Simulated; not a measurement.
# Electronic density of states of ZnPt₃

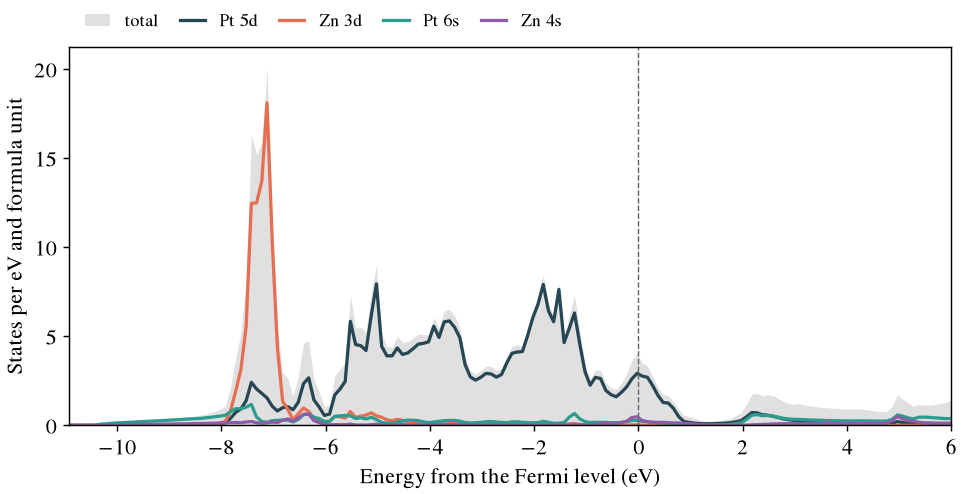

ZnPt₃, cubic, space group Pm3̄m (No. 221); a = 3.893 Å. Computed with r²SCAN (a plane-wave cutoff of 500 eV and 10 × 10 × 10 k-points); the density of states was taken on 12 × 12 × 12 k-points. Zero is the Fermi level. Much of the empty weight without a curve is what the projection leaves unassigned; the run counts them as Pt 6p and Zn 4p, though other empty shells have a part in them.

At the Fermi level lie 3.9 states per eV and formula unit, mainly Pt 5d (76 %). The Fermi level lies at a peak of the curve, which within 1.5 eV falls to 2.0 below and 0.21 above. Between −10.3 and 0 eV lie 9.1 filled Pt 5d states per atom, on average at −3.4 eV. The tallest filled peak in the plot stands near −7.1 eV and is mainly Zn 3d (83 %) with Pt 5d (12 %).

r²SCAN puts filled localised shells such as Zn 3d too close to the Fermi level. The run has no spin–orbit coupling, which matters for Pt.

Cost of the run (SCF, states at listed k-points, bands and DOS, r2SCAN, ZnPt3, 4 atoms, k-mesh 10×10×10, cutoff 500 eV, dense mesh 12×12×12): 13 s of wall time on 4 threads of Intel Xeon Platinum 8488C (Sapphire Rapids), shared host.
